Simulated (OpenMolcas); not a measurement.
**Multiconfigurational calculation, with input and output: Ni⁴⁺**

Ni⁴⁺, among 2 point charges of −3 e at 2 Å, linear (D∞h), whose field is part of the energies. Computed at this level: state-averaged SS-CASPT2, IPEA shift 0.25, imaginary shift 0.1 hartree, closed shells 3s 3p correlated, active space 6 electrons in the shell 3d, basis ANO-RCC-VDZP, DKH2 scalar Hamiltonian, spin-orbit coupling by RASSI with atomic mean-field integrals (OpenMolcas).

Summary:

- outcome: converged
- energy of the lowest spin-free term: −1521.68487 hartree
- energy of the lowest spin-orbit level: −1521.68915 hartree
- CASPT2 correlation energy: −0.2965 hartree
- largest spread among components of a term: 21.8 cm⁻¹
- lowest reference weight: 0.957
- hardware: 1 thread of Arm Neoverse V2, 24 GiB of memory available, shared host
- wall time: 4.9 s
- peak memory: 0.35 GiB

Remarks:

To bear in mind: point charges lack covalency, field too small at true ligand charges; small active space favours high spin, ground spin may be wrong.

The input:
```
&GATEWAY
Coord
1

Ni 0.0 0.0 0.0
Basis=ANO-RCC-VDZP
Group=XYZ
NoMove
AngMom=0.0 0.0 0.0
AMFI
XField
1 Angstrom 0
0.000000 0.000000 2.000000 -3.000000
&SEWARD
&RASSCF
FileOrb=start.orb
Symmetry=1
Spin=5
nActEl=6 0 0
Inactive=3 6
Ras2=5 0
CIRoot=5 5 1
SDav=5
CIMx=300
Iter=120 100
PrWF=0.3
OrbListing=Nothing
MaxOrb=0
>>> COPY $Project.JobIph JOB001
&RASSCF
FileOrb=start.orb
Symmetry=1
Spin=3
nActEl=6 0 0
Inactive=3 6
Ras2=5 0
CIRoot=45 45 1
SDav=45
CIMx=300
Iter=120 100
PrWF=0.3
OrbListing=Nothing
MaxOrb=0
>>> COPY $Project.JobIph JOB002
&RASSCF
FileOrb=start.orb
Symmetry=1
Spin=1
nActEl=6 0 0
Inactive=3 6
Ras2=5 0
CIRoot=50 50 1
SDav=50
CIMx=300
Iter=120 100
PrWF=0.3
OrbListing=Nothing
MaxOrb=0
>>> COPY $Project.JobIph JOB003
&RASSI
NrOfJobIphs=3 5 45 50
1 2 3 4 5
1 2 3 4 5 6 7 8 9 10 11 12 13 14 15 16 17 18 19 20 21 22 23 24 25 26 27
28 29 30 31 32 33 34 35 36 37 38 39 40 41 42 43 44 45
1 2 3 4 5 6 7 8 9 10 11 12 13 14 15 16 17 18 19 20 21 22 23 24 25 26 27
28 29 30 31 32 33 34 35 36 37 38 39 40 41 42 43 44 45 46 47 48 49 50
IphNames
JOB001
JOB002
JOB003
EJob
SpinOrbit
DIPRint=1.0
SOCoupling=1000.0
Subsets=2
Property=9
'ANGMOM' 1 'ANGMOM' 2 'ANGMOM' 3 'MLTPL  1' 1 'MLTPL  1' 2 'MLTPL  1' 3
'AMFI' 1 'AMFI' 2 'AMFI' 3
SOProperty=3
'ANGMOM' 1 'ANGMOM' 2 'ANGMOM' 3
>>> COPY JOB001 $Project.JobIph
&CASPT2
Multistate=5 1 2 3 4 5
NoMult
Frozen=2 3
IPEA=0.25
Imaginary=0.1
MaxIter=60
WThr=0.0 0.3 0.05
PrWF=0.5
NoMix
>>> COPY JOB002 $Project.JobIph
&CASPT2
Multistate=45 1 2 3 4 5 6 7 8 9 10 11 12 13 14 15 16 17 18 19 20 21 22
23 24 25 26 27 28 29 30 31 32 33 34 35 36 37 38 39 40 41 42 43 44 45
NoMult
Frozen=2 3
IPEA=0.25
Imaginary=0.1
MaxIter=60
WThr=0.0 0.3 0.05
PrWF=0.5
NoMix
>>> COPY JOB003 $Project.JobIph
&CASPT2
Multistate=50 1 2 3 4 5 6 7 8 9 10 11 12 13 14 15 16 17 18 19 20 21 22
23 24 25 26 27 28 29 30 31 32 33 34 35 36 37 38 39 40 41 42 43 44 45 46
47 48 49 50
NoMult
Frozen=2 3
IPEA=0.25
Imaginary=0.1
MaxIter=60
WThr=0.0 0.3 0.05
PrWF=0.5
NoMix
```

The file start.orb holds starting orbitals from an earlier step. A driver script formed the levels outside the program, from RASSI's spin-orbit matrix and the CASPT2 energies (for multi-state variants, the effective Hamiltonian), averaged over the components of each term or state. The log and the time are those of the CASPT2 step.

Run as:
```bash
OMP_NUM_THREADS=1 MOLCAS_MEM=1689 MOLCAS_PROJECT=a pymolcas a.inp > a.log  # once for each step of the input, in one work folder
```

The program's output (extracts):
```
--- CASPT2 ---
Orbital specifications:
      -----------------------

      Symmetry species                           1   2
                                                ag  au
      Frozen orbitals                            2   3
      Inactive orbitals                          1   3
      Active orbitals                            5   0
      Secondary orbitals                         7  13
      Deleted orbitals                           0   0
      Number of basis functions                 15  19
Type of calculation                        SS-CASPT2
      Fock operator                              state-specific
      IPEA shift                                 0.25
      Real shift                                 0.00
      Imaginary shift                            0.10
      The input orbitals will be transformed to quasi-canonical
Reference energy:       -1521.3883462563
      E2 (Non-variational):      -0.2964724436
      Shift correction:          -0.0000534751
      E2 (Variational):          -0.2965259187
      Total energy:           -1521.6848721750
      Residual norm:              0.0000001095
      Reference weight:           0.96462
      Contributions to the CASPT2 correlation energy
      Active & Virtual Only:         -0.0856464759
      One Inactive Excited:          -0.1475405749
      Two Inactive Excited:          -0.0632853929
Reference energy:       -1521.3883462563
      E2 (Non-variational):      -0.2964734744
      Shift correction:          -0.0000534787
      E2 (Variational):          -0.2965269531
      Total energy:           -1521.6848732094
      Residual norm:              0.0000001095
      Reference weight:           0.96462
      Contributions to the CASPT2 correlation energy
      Active & Virtual Only:         -0.0856471486
      One Inactive Excited:          -0.1475409329
      Two Inactive Excited:          -0.0632853929
::    CASPT2 Root  1     Total energy:  -1521.68487217
::    CASPT2 Root  2     Total energy:  -1521.68487321
::    CASPT2 Root  3     Total energy:  -1521.64068039
::    CASPT2 Root  4     Total energy:  -1521.64068039
::    CASPT2 Root  5     Total energy:  -1521.62042036
--- CASPT2 ---
Orbital specifications:
      -----------------------

      Symmetry species                           1   2
                                                ag  au
      Frozen orbitals                            2   3
      Inactive orbitals                          1   3
      Active orbitals                            5   0
      Secondary orbitals                         7  13
      Deleted orbitals                           0   0
      Number of basis functions                 15  19
Type of calculation                        SS-CASPT2
      Fock operator                              state-specific
      IPEA shift                                 0.25
      Real shift                                 0.00
      Imaginary shift                            0.10
      The input orbitals will be transformed to quasi-canonical
Reference energy:       -1521.2469517320
      E2 (Non-variational):      -0.3024649844
      Shift correction:          -0.0000537768
      E2 (Variational):          -0.3025187612
      Total energy:           -1521.5494704932
      Residual norm:              0.0000003309
      Reference weight:           0.96389
      Contributions to the CASPT2 correlation energy
      Active & Virtual Only:         -0.0862945752
      One Inactive Excited:          -0.1553391219
      Two Inactive Excited:          -0.0608312872
Reference energy:       -1521.2469517320
      E2 (Non-variational):      -0.3024652817
      Shift correction:          -0.0000537771
      E2 (Variational):          -0.3025190588
      Total energy:           -1521.5494707908
      Residual norm:              0.0000003309
      Reference weight:           0.96389
      Contributions to the CASPT2 correlation energy
      Active & Virtual Only:         -0.0862946028
      One Inactive Excited:          -0.1553393728
      Two Inactive Excited:          -0.0608313061
::    CASPT2 Root  1     Total energy:  -1521.54947049
::    CASPT2 Root  2     Total energy:  -1521.54947079
::    CASPT2 Root  3     Total energy:  -1521.54672709
::    CASPT2 Root  4     Total energy:  -1521.54560903
::    CASPT2 Root  5     Total energy:  -1521.54560903
::    CASPT2 Root  6     Total energy:  -1521.54407852
::    CASPT2 Root  7     Total energy:  -1521.54413205
::    CASPT2 Root  8     Total energy:  -1521.54163386
::    CASPT2 Root  9     Total energy:  -1521.54165064
::    CASPT2 Root 10     Total energy:  -1521.54159313
::    CASPT2 Root 11     Total energy:  -1521.53854732
::    CASPT2 Root 12     Total energy:  -1521.53854732
::    CASPT2 Root 13     Total energy:  -1521.52843192
::    CASPT2 Root 14     Total energy:  -1521.52843527
::    CASPT2 Root 15     Total energy:  -1521.51595321
::    CASPT2 Root 16     Total energy:  -1521.51595323
::    CASPT2 Root 17     Total energy:  -1521.52013546
::    CASPT2 Root 18     Total energy:  -1521.52013509
::    CASPT2 Root 19     Total energy:  -1521.51776033
::    CASPT2 Root 20     Total energy:  -1521.51776033
::    CASPT2 Root 21     Total energy:  -1521.51048041
::    CASPT2 Root 22     Total energy:  -1521.51095385
::    CASPT2 Root 23     Total energy:  -1521.50211968
::    CASPT2 Root 24     Total energy:  -1521.50211968
::    CASPT2 Root 25     Total energy:  -1521.49789878
::    CASPT2 Root 26     Total energy:  -1521.49789979
::    CASPT2 Root 27     Total energy:  -1521.48744999
::    CASPT2 Root 28     Total energy:  -1521.48745100
::    CASPT2 Root 29     Total energy:  -1521.47796912
::    CASPT2 Root 30     Total energy:  -1521.47796920
--- CASPT2 ---
Orbital specifications:
      -----------------------

      Symmetry species                           1   2
                                                ag  au
      Frozen orbitals                            2   3
      Inactive orbitals                          1   3
      Active orbitals                            5   0
      Secondary orbitals                         7  13
      Deleted orbitals                           0   0
      Number of basis functions                 15  19
Type of calculation                        SS-CASPT2
      Fock operator                              state-specific
      IPEA shift                                 0.25
      Real shift                                 0.00
      Imaginary shift                            0.10
      The input orbitals will be transformed to quasi-canonical
Reference energy:       -1521.1875967088
      E2 (Non-variational):      -0.3025943671
      Shift correction:          -0.0000566803
      E2 (Variational):          -0.3026510475
      Total energy:           -1521.4902477563
      Residual norm:              0.0000002372
      Reference weight:           0.96361
      Contributions to the CASPT2 correlation energy
      Active & Virtual Only:         -0.0851039021
      One Inactive Excited:          -0.1617968464
      Two Inactive Excited:          -0.0556936186
Reference energy:       -1521.1860557628
      E2 (Non-variational):      -0.3023897866
      Shift correction:          -0.0000564540
      E2 (Variational):          -0.3024462407
      Total energy:           -1521.4885020034
      Residual norm:              0.0000002320
      Reference weight:           0.96369
      Contributions to the CASPT2 correlation energy
      Active & Virtual Only:         -0.0848316508
      One Inactive Excited:          -0.1621942043
      Two Inactive Excited:          -0.0553639315
::    CASPT2 Root  1     Total energy:  -1521.49024776
::    CASPT2 Root  2     Total energy:  -1521.48850200
::    CASPT2 Root  3     Total energy:  -1521.48850200
::    CASPT2 Root  4     Total energy:  -1521.48284167
::    CASPT2 Root  5     Total energy:  -1521.48280495
::    CASPT2 Root  6     Total energy:  -1521.47691187
::    CASPT2 Root  7     Total energy:  -1521.47691210
::    CASPT2 Root  8     Total energy:  -1521.47869031
::    CASPT2 Root  9     Total energy:  -1521.47869259
::    CASPT2 Root 10     Total energy:  -1521.45712132
::    CASPT2 Root 11     Total energy:  -1521.45712120
::    CASPT2 Root 12     Total energy:  -1521.46920857
::    CASPT2 Root 13     Total energy:  -1521.46873542
::    CASPT2 Root 14     Total energy:  -1521.46873542
::    CASPT2 Root 15     Total energy:  -1521.46091216
::    CASPT2 Root 16     Total energy:  -1521.46091262
::    CASPT2 Root 17     Total energy:  -1521.46269518
::    CASPT2 Root 18     Total energy:  -1521.46269316
::    CASPT2 Root 19     Total energy:  -1521.44855719
::    CASPT2 Root 20     Total energy:  -1521.44855718
::    CASPT2 Root 21     Total energy:  -1521.45283865
::    CASPT2 Root 22     Total energy:  -1521.42827659
::    CASPT2 Root 23     Total energy:  -1521.42827659
::    CASPT2 Root 24     Total energy:  -1521.43449142
::    CASPT2 Root 25     Total energy:  -1521.43449143
::    CASPT2 Root 26     Total energy:  -1521.42665126
::    CASPT2 Root 27     Total energy:  -1521.42665812
::    CASPT2 Root 28     Total energy:  -1521.41247831
::    CASPT2 Root 29     Total energy:  -1521.40793014
::    CASPT2 Root 30     Total energy:  -1521.39800049
```

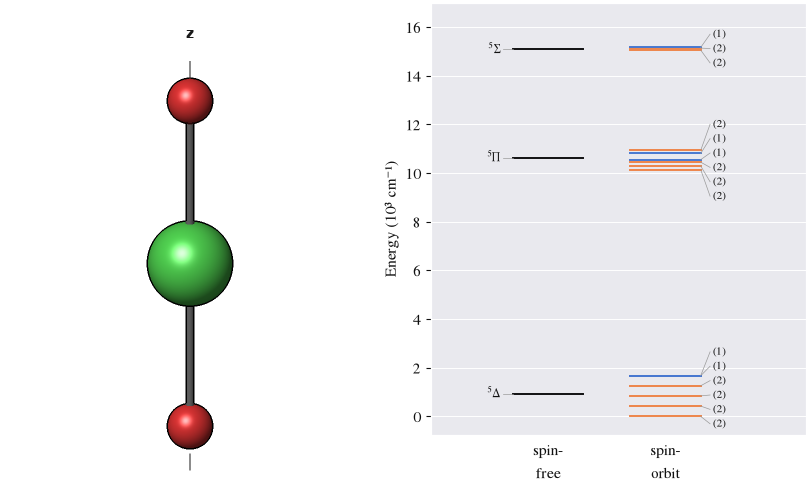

**Figure 1.** Ni⁴⁺ (3d⁶) among 2 point charges of −3 e at 2 Å, arranged as: linear (D∞h), with its levels. Labels give the representation in O, Td, D4 or D3 as the site allows (double group for half-integer spin) where it could be assigned and, in brackets, the degeneracy; spin-free states, where drawn, share the zero of the spin-orbit levels. The ground level is doubly degenerate, 100 % from states of spin multiplicity 5. Its principal g values are 0.00, 0.00 and 12.00, easy-axis. The next level lies at 424 cm⁻¹. The lowest spin-free state is ⁵Δ, from the free-ion D term; of the same spin there follow at 9,700 cm⁻¹ (⁵Π) and 14,100 cm⁻¹ (⁵Σ) above it.
